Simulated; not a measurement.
# KI (Pm-3m): converging a phonon calculation, part 3 of 4

How do the frequencies of KI (Pm-3m) move with q mesh, k mesh and cutoff?

DFT LDA, scalar-relativistic, plane waves, PAW; PAW set soft_1.

So far. Step 6 (Another q mesh, k-mesh 12×12×12, q mesh 6×6×6): The mean frequency is 75.7 cm⁻¹, +0.0 cm⁻¹ against the base run, whose k mesh differs too. Step 10 (Another k mesh, k-mesh 6×6×6, q mesh 2×2×2): The highest optical mode at the zone centre (no LO-TO term) is 88.1 cm⁻¹, -0.1 cm⁻¹ against the base run. The relaxed cell has a = 4.121 Å (conventional setting).

## Step 11: Another k mesh, q mesh 2×2×2

The k mesh is changed to 8×8×8 on a small fixed q mesh, to find the coarsest that serves.

input.yaml

```yaml
crystal:
  lattice:
    - [4.1212982308, 0.0, 0.0]
    - [0.0, 4.1212982308, 0.0]
    - [0.0, 0.0, 4.1212982308]
  atoms:
    - { symbol: K, position: [0.0, 0.0, 0.0] }
    - { symbol: I, position: [0.5, 0.5, 0.5] }
kpoints:
  mp_grid: { grid: [8, 8, 8] }
hamiltonian:
  xc: lda
  pseudopotentials: { kind: paw, paw: { folder: soft_1 }, xc_functional: pbe }
scf:
  occupations: { method: fixed }
output:
  eigenvalues: true
phonons:
  method: dfpt
  dielectric: true
  rigid_motions: translations
  qmesh: [2, 2, 2]
  temperatures: { t_max: 1000, t_step: 50 }
  qpath:
    path:
      - [[0.0, 0.0, 0.0], [0.0, 0.5, 0.0], [0.5, 0.5, 0.0], [0.0, 0.0, 0.0], [0.5, 0.5, 0.5], [0.0, 0.5, 0.0]]
      - [[0.5, 0.5, 0.5], [0.5, 0.5, 0.0]]
    npoints: 10
```

Launch:

```sh
$ dft run input.yaml --threads 4 --pin off --max-ram 10240MiB --backend cpu --events-out ev --progress --plain --runs-dir out
```

Numbers of over 12 decimals in the logs are rounded to 6 here.

What it wrote:

```text
[...]
Crystal: 2 atoms, lattice volume = 70.001 Å³
Basis set: ecut = 420 eV, 1357 PW (Γ), exchange–correlation on 60×60×60 points (8 copies of the dense FFT grid, shifted against one another)
Bands: 17, of which v1, the nominal top of the filled ones, is band 13 counted from 1 (12 counted from 0)
Symmetry: 48 space group operations
k-points: 75 of 512 (irreducible under 8 space group operations, time reversal used)
[...]
optical modes at Γ + LO–TO along q̂ = [0.0000, 1.0000, 0.0000]:
      ω (cm⁻¹)  modes    IR ((D/Å)²/amu)
         88.12      2             2.3101
        132.71      1             1.1550
  optical modes at Γ + LO–TO along q̂ = [0.0000, 0.0000, 1.0000]:
      ω (cm⁻¹)  modes    IR ((D/Å)²/amu)
         88.12      2             2.3101
        132.71      1             1.1550
--- Phonons (arbitrary-q DFPT): 4 irreducible q on the 2×2×2 mesh ---
[...]
interpolated dispersion: 63 rows × 6 modes
[...]
[key lines of the parts left out:]
SCF converged after 9 iterations
Free energy (F): -8855.113114 eV
Fermi energy:    4.893675 eV
```

Elapsed: 26 s, on 4 threads of Intel Xeon Platinum 8488C (Sapphire Rapids), shared host; peak memory 0.73 GiB.

The highest optical mode at the zone centre (no LO-TO term) is 88.1 cm⁻¹, +0.0 cm⁻¹ against the base run.

## Step 12: Another k mesh, k-mesh 12×12×12, q mesh 2×2×2

The k mesh is changed to 12×12×12 on a small fixed q mesh, to find the coarsest that serves.

input.yaml: that of step 11 with these lines changed.

```diff
@@ -9,3 +9,3 @@
 kpoints:
-  mp_grid: { grid: [8, 8, 8] }
+  mp_grid: { grid: [12, 12, 12] }
 hamiltonian:
```

What it wrote:

```text
[...]
Crystal: 2 atoms, lattice volume = 70.001 Å³
Basis set: ecut = 420 eV, 1357 PW (Γ), exchange–correlation on 60×60×60 points (8 copies of the dense FFT grid, shifted against one another)
Bands: 17, of which v1, the nominal top of the filled ones, is band 13 counted from 1 (12 counted from 0)
Symmetry: 48 space group operations
k-points: 196 of 1728 (irreducible under 8 space group operations, time reversal used)
[...]
optical modes at Γ + LO–TO along q̂ = [0.0000, 1.0000, 0.0000]:
      ω (cm⁻¹)  modes    IR ((D/Å)²/amu)
         88.13      2             2.3190
        132.84      1             1.1595
  optical modes at Γ + LO–TO along q̂ = [0.0000, 0.0000, 1.0000]:
      ω (cm⁻¹)  modes    IR ((D/Å)²/amu)
         88.13      2             2.3190
        132.84      1             1.1595
--- Phonons (arbitrary-q DFPT): 4 irreducible q on the 2×2×2 mesh ---
[...]
interpolated dispersion: 63 rows × 6 modes
[...]
[key lines of the parts left out:]
SCF converged after 9 iterations
Free energy (F): -8855.113167 eV
Fermi energy:    4.893591 eV
```

The job ended after 58 s (4 threads; peak memory 1.2 GiB; 3.6 min of CPU time).

The highest optical mode at the zone centre (no LO-TO term) is 88.1 cm⁻¹, +0.0 cm⁻¹ against the base run.

## Step 13: The series together

Times are for 4 threads of Intel Xeon Platinum 8488C (Sapphire Rapids), shared host. Results by setting:

```
no.    k-mesh  lowest mode on the q mesh (acoustic modes at Γ apart) (cm⁻¹)  highest frequency on the path or at a solved wavevector (cm⁻¹)  time  memory (GiB)
  1     6×6×6                                                         27.68                                                           137.5  16 s          0.58
  2     8×8×8                                                          28.1                                                           137.5  26 s          0.73
  3  12×12×12                                                         28.14                                                           137.5  58 s           1.2
```

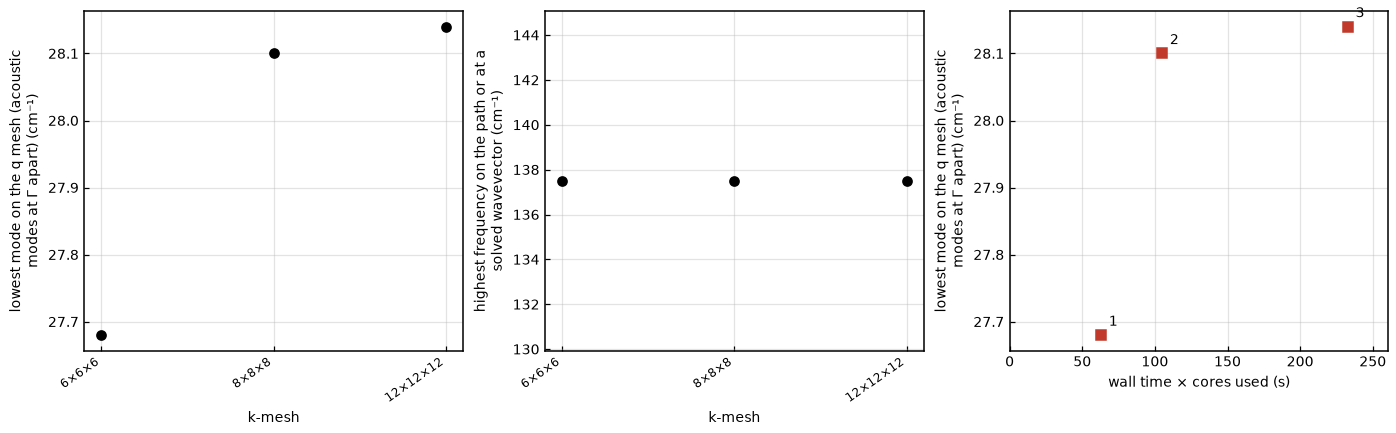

The series as plots; the last panel sets the first result against cost, with the runs numbered as in the table.

The runs together. Table of phonon density of states by wavenumber; read off at these points; values in 1/cm⁻¹/cell:

| wavenumber (cm⁻¹) | 6×6×6 | 8×8×8 | 12×12×12 |
| --- | --- | --- | --- |
| 5.0 | 3.0e-4 | 3.0e-4 | 3.0e-4 |
| 10.0 | 0.00160 | 0.00159 | 0.00159 |
| 15.0 | 0.0044 | 0.00436 | 0.00436 |
| 20.0 | 0.00891 | 0.00882 | 0.00881 |
| 25.0 | 0.0157 | 0.0154 | 0.0154 |
| 30.0 | 0.0433 | 0.0409 | 0.0406 |
| 35.0 | 0.0613 | 0.0616 | 0.0616 |
| 37.0 | 0.0635 | 0.0639 | 0.0640 |
| 40.0 | 0.0516 | 0.0524 | 0.0524 |
| 45.0 | 0.0454 | 0.0457 | 0.0457 |
| 50.0 | 0.0454 | 0.0456 | 0.0456 |
| 55.0 | 0.0488 | 0.0488 | 0.0488 |
| 60.0 | 0.0522 | 0.0521 | 0.0521 |
| 65.0 | 0.0639 | 0.0636 | 0.0635 |
| 69.0 | 0.178 | 0.180 | 0.180 |
| 70.0 | 0.151 | 0.153 | 0.153 |
| 75.0 | 0.0746 | 0.0745 | 0.0745 |
| 80.0 | 0.0581 | 0.0581 | 0.0581 |
| 85.0 | 0.0614 | 0.0614 | 0.0614 |
| 90.0 | 0.0537 | 0.0538 | 0.0538 |
| 95.0 | 0.0529 | 0.0527 | 0.0527 |
| 100.0 | 0.0622 | 0.0621 | 0.0621 |
| 105.0 | 0.0719 | 0.0718 | 0.0718 |
| 110.0 | 0.0497 | 0.0500 | 0.0500 |
| 115.0 | 0.0324 | 0.0325 | 0.0324 |
| 120.0 | 0.0277 | 0.0278 | 0.0277 |
| 125.0 | 0.0254 | 0.0254 | 0.0253 |
| 130.0 | 0.0244 | 0.0244 | 0.0244 |
| 135.0 | 0.0126 | 0.0127 | 0.0128 |

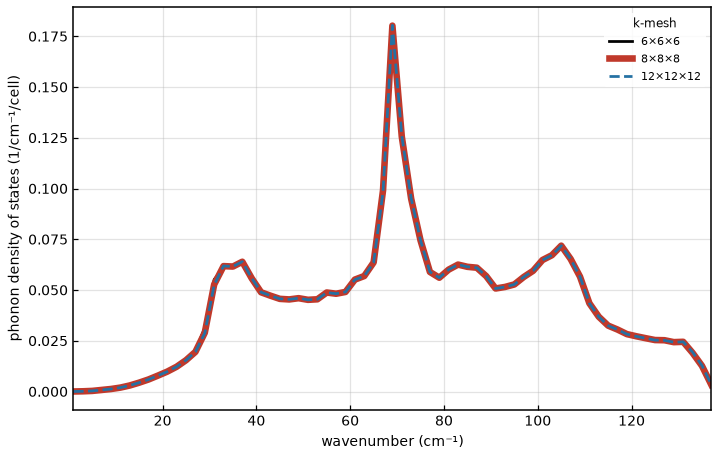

Phonon density of states against wavenumber.

The runs together, line C_V. Table of C_V, 6×6×6 = 8×8×8 = 12×12×12 by temperature:

```
temperature (K)  C_V, 6×6×6 = 8×8×8 = 12×12×12 (J/mol-atom/K)
              0                                             0
             50                                          17.0
            100                                          22.4
            150                                          23.8
            200                                          24.3
            250                                          24.5
            300                                          24.6
            350                                          24.7
            400                                          24.8
            450                                          24.8
            500                                          24.8
            550                                          24.8
            600                                          24.9
            650                                          24.9
            700                                          24.9
            750                                          24.9
            800                                          24.9
            850                                          24.9
            900                                          24.9
            950                                          24.9
           1000                                          24.9
```

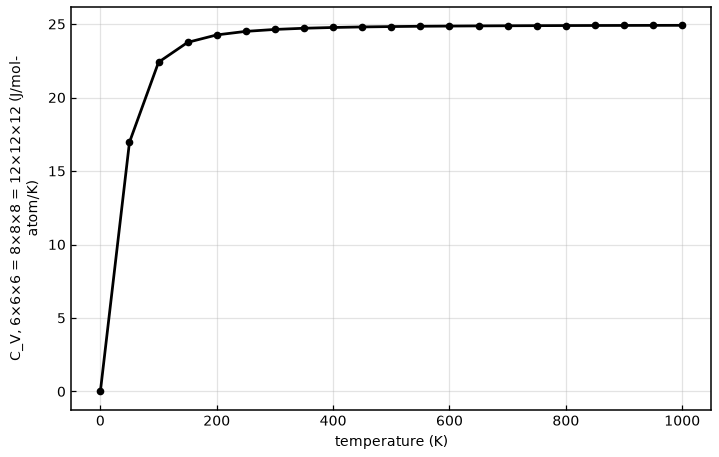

C_V, 6×6×6 = 8×8×8 = 12×12×12 against temperature.

## Step 14: Another cutoff, cutoff 170 eV, q mesh 2×2×2

The cutoff is set to 170 eV on a small fixed q mesh.

input.yaml: that of step 12 with these lines changed.

```diff
@@ -9,3 +9,3 @@
 kpoints:
-  mp_grid: { grid: [12, 12, 12] }
+  mp_grid: { grid: [8, 8, 8] }
 hamiltonian:
@@ -19,4 +19,2 @@
   method: dfpt
-  dielectric: true
-  rigid_motions: translations
   qmesh: [2, 2, 2]
@@ -28 +26,3 @@
     npoints: 10
+basis:
+  ecutwfc: 170
```

What it wrote:

```text
Warning: basis.ecutwfc = 170 eV is below the records' recommended 420 eV, and the density's cutoff is lower with it unless basis.ecutrho_ratio is high enough to keep the records' density cutoff: compare with a run at a higher cutoff
[...]
Crystal: 2 atoms, lattice volume = 70.001 Å³
Basis set: ecut = 170 eV, 365 PW (Γ), exchange–correlation on 36×36×36 points (8 copies of the dense FFT grid, shifted against one another)
Bands: 17, of which v1, the nominal top of the filled ones, is band 13 counted from 1 (12 counted from 0)
Symmetry: 48 space group operations
k-points: 35 of 512
[...]
SCF iter   1: F=—  HF=-8840.502317 eV  |F-HF|=—  |Δ(HF+E_count)|=         —  Δρ=6.79e-2  dr2=4.98e0  ethr=3.10e-3  ⟨swp⟩=4.5  Hψ=2569  notcnv=0  defer=49
[...]
SCF iter   9: F=-8837.416523 eV  HF=-8837.416523 eV  |F-HF|=3.64e-12  |Δ(HF+E_count)|=  2.18e-11  Δρ=8.58e-8  dr2=7.25e-12  ethr=1.00e-12  ⟨swp⟩=7.9  Hψ=3112  notcnv=0
SCF 1 converged in 9 iterations: F = -8837.416523 eV  dr2 = 7.25e-12
[...]
k-points: 75 of 512 (irreducible under 8 space group operations, time reversal used)
[...]
SCF iter   3: F=-8837.416523 eV  HF=-8837.416523 eV  |F-HF|=3.64e-12  |Δ(HF+E_count)|=  3.64e-12  Δρ=7.24e-8  dr2=3.32e-12  ethr=1.00e-12  ⟨swp⟩=1.0  Hψ=2850  notcnv=0
SCF 2 converged in 3 iterations: F = -8837.416523 eV  dr2 = 3.32e-12
[...]
SCF converged after 9 iterations
Free energy (F): -8837.416523 eV
[...]
Internal energy: -8837.416523 eV  (E = F + TS)
E sigma→0 (E₀):  -8837.416523 eV
Fermi energy:    4.887258 eV
[...]
--- Band table (eV; the first three rows and the last of 35) ---
  k-point 0: bands = [... 9 lower, -7.3811, 4.4852, 4.4852, 4.4852, 8.0868, 9.4528, 9.4528, 13.9727]
  k-point 1: bands = [... 9 lower, -7.2667, 3.9981, 4.5530, 4.5530, 8.5210, 9.5767, 9.9191, 14.0372]
  k-point 2: bands = [... 9 lower, -7.0625, 3.0383, 4.5483, 4.5483, 9.2292, 9.9129, 11.2744, 13.7669]
  k-point 34: bands = [... 9 lower, -6.7462, 2.8348, 2.8348, 2.8348, 10.6213, 10.6213, 10.6213, 14.6276]
[...]
ASR residual: 6.995e-5 → 0.000e0 eV/Å²; symmetrization residual: 1.446e-6 eV/Å²
  ASR residual per site (eV/Å²): 6.99e-5 5.27e-5
  Γ frequencies (cm⁻¹): 0.00 0.00 0.00 133.45 133.45 133.45
  Unit cell's response to a homogeneous field, on a k mesh of 8×8×8: 1 representative field direction (Σ response iterations 7)
  ε∞ (high-frequency dielectric tensor):
        3.591836    -0.000000    -0.000000
       -0.000000     3.591836     0.000000
       -0.000000     0.000000     3.591836
  ε⁰ (static dielectric tensor): not given — the deck does not say what the cell's rigid motions are, and on a molecule in a box or a wire the rigid rotations would enter the sum over the modes at Γ. For a crystal or a slab, whose only rigid motions are the translations, set phonons.rigid_motions: translations.
  Born effective charges Z* (e; rows j = field, columns β = displacement):
    site 0:
         1.18646    0.00000   -0.00000
        -0.00000    1.18646    0.00000
        -0.00000    0.00000    1.18646
    site 1:
        -1.18646   -0.00000    0.00000
         0.00000   -1.18646    0.00000
         0.00000    0.00000   -1.18646
  Z* charge neutrality: 3.916e-5 e pre-enforcement
[...]
optical modes at Γ without the LO–TO term, one row a degenerate level:
      ω (cm⁻¹)  modes    IR ((D/Å)²/amu)
        133.45      3             3.2597
  optical modes at Γ + LO–TO along q̂ = [1.0000, 0.0000, 0.0000]:
      ω (cm⁻¹)  modes    IR ((D/Å)²/amu)
        133.45      2             2.1731
        164.40      1             1.0866
  optical modes at Γ + LO–TO along q̂ = [0.0000, 1.0000, 0.0000]:
      ω (cm⁻¹)  modes    IR ((D/Å)²/amu)
        133.45      2             2.1731
        164.40      1             1.0866
  optical modes at Γ + LO–TO along q̂ = [0.0000, 0.0000, 1.0000]:
      ω (cm⁻¹)  modes    IR ((D/Å)²/amu)
        133.45      2             2.1731
        164.40      1             1.0866
--- Phonons (arbitrary-q DFPT): 4 irreducible q on the 2×2×2 mesh ---
[...]
interpolated dispersion: 63 rows × 6 modes
[...]
```

Wall time 8.8 s (4 threads); peak memory 0.55 GiB.

The run finished; it serves as a test, and its numbers are not taken as the result.

## Step 15: Another cutoff, cutoff 230 eV, q mesh 2×2×2

The cutoff is set to 230 eV on a small fixed q mesh.

input.yaml: that of step 14 with these lines changed.

```diff
@@ -27,2 +27,2 @@
 basis:
-  ecutwfc: 170
+  ecutwfc: 230
```

What it wrote:

```text
[...]
Crystal: 2 atoms, lattice volume = 70.001 Å³
Basis set: ecut = 230 eV, 515 PW (Γ), exchange–correlation on 48×48×48 points (8 copies of the dense FFT grid, shifted against one another)
Bands: 17, of which v1, the nominal top of the filled ones, is band 13 counted from 1 (12 counted from 0)
Symmetry: 48 space group operations
k-points: 35 of 512
[...]
SCF iter   1: F=—  HF=-8854.818413 eV  |F-HF|=—  |Δ(HF+E_count)|=         —  Δρ=4.65e-2  dr2=3.12e0  ethr=3.10e-3  ⟨swp⟩=4.4  Hψ=2807  notcnv=0  defer=37
[...]
SCF iter   9: F=-8853.453512 eV  HF=-8853.453512 eV  |F-HF|=5.46e-12  |Δ(HF+E_count)|=  8.19e-11  Δρ=7.19e-8  dr2=2.39e-12  ethr=1.00e-12  ⟨swp⟩=8.8  Hψ=4039  notcnv=0
SCF 1 converged in 9 iterations: F = -8853.453512 eV  dr2 = 2.39e-12
[...]
k-points: 75 of 512 (irreducible under 8 space group operations, time reversal used)
[...]
SCF iter   3: F=-8853.453512 eV  HF=-8853.453512 eV  |F-HF|=7.28e-12  |Δ(HF+E_count)|=  7.28e-12  Δρ=9.77e-8  dr2=7.72e-12  ethr=1.00e-12  ⟨swp⟩=1.0  Hψ=2850  notcnv=0
SCF 2 converged in 3 iterations: F = -8853.453512 eV  dr2 = 7.72e-12
[...]
SCF converged after 9 iterations
Free energy (F): -8853.453512 eV
[...]
Internal energy: -8853.453512 eV  (E = F + TS)
E sigma→0 (E₀):  -8853.453512 eV
Fermi energy:    4.920932 eV
[...]
--- Band table (eV; the first three rows and the last of 35) ---
  k-point 0: bands = [... 9 lower, -6.8120, 4.5138, 4.5138, 4.5138, 8.2183, 9.3095, 9.3095, 13.4798]
  k-point 1: bands = [... 9 lower, -6.7235, 3.9593, 4.5057, 4.5057, 8.6148, 9.3895, 9.7669, 13.3961]
  k-point 2: bands = [... 9 lower, -6.5292, 3.0430, 4.5263, 4.5263, 9.2999, 9.7484, 11.0300, 13.3133]
  k-point 34: bands = [... 9 lower, -6.1115, 2.8297, 2.8297, 2.8297, 10.4289, 10.4289, 10.4289, 14.1634]
[...]
ASR residual: 3.456e-5 → 0.000e0 eV/Å²; symmetrization residual: 1.328e-6 eV/Å²
  ASR residual per site (eV/Å²): 3.46e-5 2.59e-5
  Γ frequencies (cm⁻¹): 0.00 0.00 0.00 72.93 72.93 72.93
[...]
ε∞ (high-frequency dielectric tensor):
        3.578481    -0.000000    -0.000000
        0.000000     3.578481     0.000000
       -0.000000     0.000000     3.578481
[...]
Born effective charges Z* (e; rows j = field, columns β = displacement):
    site 0:
         1.21944    0.00000    0.00000
        -0.00000    1.21944    0.00000
         0.00000    0.00000    1.21944
    site 1:
        -1.21944   -0.00000   -0.00000
         0.00000   -1.21944    0.00000
         0.00000    0.00000   -1.21944
  Z* charge neutrality: 2.186e-5 e pre-enforcement
[...]
optical modes at Γ without the LO–TO term, one row a degenerate level:
      ω (cm⁻¹)  modes    IR ((D/Å)²/amu)
         72.93      3             3.4434
  optical modes at Γ + LO–TO along q̂ = [1.0000, 0.0000, 0.0000]:
      ω (cm⁻¹)  modes    IR ((D/Å)²/amu)
         72.93      2             2.2956
        122.85      1             1.1478
  optical modes at Γ + LO–TO along q̂ = [0.0000, 1.0000, 0.0000]:
      ω (cm⁻¹)  modes    IR ((D/Å)²/amu)
         72.93      2             2.2956
        122.85      1             1.1478
  optical modes at Γ + LO–TO along q̂ = [0.0000, 0.0000, 1.0000]:
      ω (cm⁻¹)  modes    IR ((D/Å)²/amu)
         72.93      2             2.2956
        122.85      1             1.1478
--- Phonons (arbitrary-q DFPT): 4 irreducible q on the 2×2×2 mesh ---
[...]
interpolated dispersion: 63 rows × 6 modes
[...]
```

The job ended after 11 s (4 threads; peak memory 0.57 GiB; 41 s of CPU time).

The run finished; it serves as a test, and its numbers are not taken as the result.

## Step 16: Another cutoff, cutoff 290 eV, q mesh 2×2×2

The cutoff is set to 290 eV on a small fixed q mesh.

input.yaml: that of step 15 with these lines changed.

```diff
@@ -27,2 +27,2 @@
 basis:
-  ecutwfc: 230
+  ecutwfc: 290
```

What it wrote:

```text
[...]
Crystal: 2 atoms, lattice volume = 70.001 Å³
Basis set: ecut = 290 eV, 751 PW (Γ), exchange–correlation on 48×48×48 points (8 copies of the dense FFT grid, shifted against one another)
Bands: 17, of which v1, the nominal top of the filled ones, is band 13 counted from 1 (12 counted from 0)
Symmetry: 48 space group operations
k-points: 35 of 512
[...]
SCF iter   1: F=—  HF=-8856.280361 eV  |F-HF|=—  |Δ(HF+E_count)|=         —  Δρ=4.59e-2  dr2=2.98e0  ethr=3.10e-3  ⟨swp⟩=4.2  Hψ=2722  notcnv=0  defer=44
[...]
SCF iter   9: F=-8855.004410 eV  HF=-8855.004410 eV  |F-HF|=7.28e-12  |Δ(HF+E_count)|=  1.35e-10  Δρ=9.09e-8  dr2=3.76e-12  ethr=1.00e-12  ⟨swp⟩=10.0  Hψ=4375  notcnv=0
SCF 1 converged in 9 iterations: F = -8855.004410 eV  dr2 = 3.76e-12
[...]
k-points: 75 of 512 (irreducible under 8 space group operations, time reversal used)
[...]
SCF iter   3: F=-8855.004410 eV  HF=-8855.004410 eV  |F-HF|=1.82e-11  |Δ(HF+E_count)|=  1.46e-11  Δρ=1.67e-7  dr2=1.83e-11  ethr=1.00e-12  ⟨swp⟩=1.0  Hψ=2859  notcnv=0
SCF 2 converged in 3 iterations: F = -8855.004410 eV  dr2 = 1.83e-11
[...]
SCF converged after 9 iterations
Free energy (F): -8855.004410 eV
[...]
Internal energy: -8855.004410 eV  (E = F + TS)
E sigma→0 (E₀):  -8855.004410 eV
Fermi energy:    4.894560 eV
[...]
--- Band table (eV; the first three rows and the last of 35) ---
  k-point 0: bands = [... 9 lower, -6.7337, 4.4595, 4.4595, 4.4595, 8.2168, 9.1907, 9.1907, 13.2963]
  k-point 1: bands = [... 9 lower, -6.6459, 3.9392, 4.4645, 4.4645, 8.6150, 9.3125, 9.6924, 13.2221]
  k-point 2: bands = [... 9 lower, -6.4547, 3.0228, 4.4803, 4.4803, 9.2910, 9.6676, 10.9308, 13.1485]
  k-point 34: bands = [... 9 lower, -6.0149, 2.8112, 2.8112, 2.8112, 10.4075, 10.4075, 10.4075, 14.0338]
[...]
ASR residual: 5.679e-5 → 0.000e0 eV/Å²; symmetrization residual: 1.390e-5 eV/Å²
  ASR residual per site (eV/Å²): 4.37e-5 5.68e-5
  Γ frequencies (cm⁻¹): 0.00 0.00 0.00 90.63 90.63 90.63
[...]
ε∞ (high-frequency dielectric tensor):
        3.569600    -0.000000     0.000000
        0.000000     3.569600     0.000000
       -0.000000     0.000000     3.569600
[...]
Born effective charges Z* (e; rows j = field, columns β = displacement):
    site 0:
         1.22532    0.00000   -0.00000
        -0.00000    1.22532    0.00000
         0.00000    0.00000    1.22532
    site 1:
        -1.22532   -0.00000    0.00000
         0.00000   -1.22532    0.00000
         0.00000    0.00000   -1.22532
  Z* charge neutrality: 8.789e-6 e pre-enforcement
[...]
optical modes at Γ without the LO–TO term, one row a degenerate level:
      ω (cm⁻¹)  modes    IR ((D/Å)²/amu)
         90.63      3             3.4767
  optical modes at Γ + LO–TO along q̂ = [1.0000, 0.0000, 0.0000]:
      ω (cm⁻¹)  modes    IR ((D/Å)²/amu)
         90.63      2             2.3178
        134.55      1             1.1589
  optical modes at Γ + LO–TO along q̂ = [0.0000, 1.0000, 0.0000]:
      ω (cm⁻¹)  modes    IR ((D/Å)²/amu)
         90.63      2             2.3178
        134.55      1             1.1589
  optical modes at Γ + LO–TO along q̂ = [0.0000, 0.0000, 1.0000]:
      ω (cm⁻¹)  modes    IR ((D/Å)²/amu)
         90.63      2             2.3178
        134.55      1             1.1589
--- Phonons (arbitrary-q DFPT): 4 irreducible q on the 2×2×2 mesh ---
[...]
interpolated dispersion: 63 rows × 6 modes
[...]
```

The job ended after 14 s (4 threads; peak memory 0.61 GiB; 51 s of CPU time).

The run finished; it serves as a test, and its numbers are not taken as the result.

[end of part 3 of 4]

[Logs are printed without paths, hosts, clocks, repeated set-up lines and the standing remarks that a program may print on its own settings, such as how far it seeks lower states.]

[Hosts, paths, dates, database ids (printed as entryN), source tags and the programs' standing remarks are cut or masked in the printed files.]
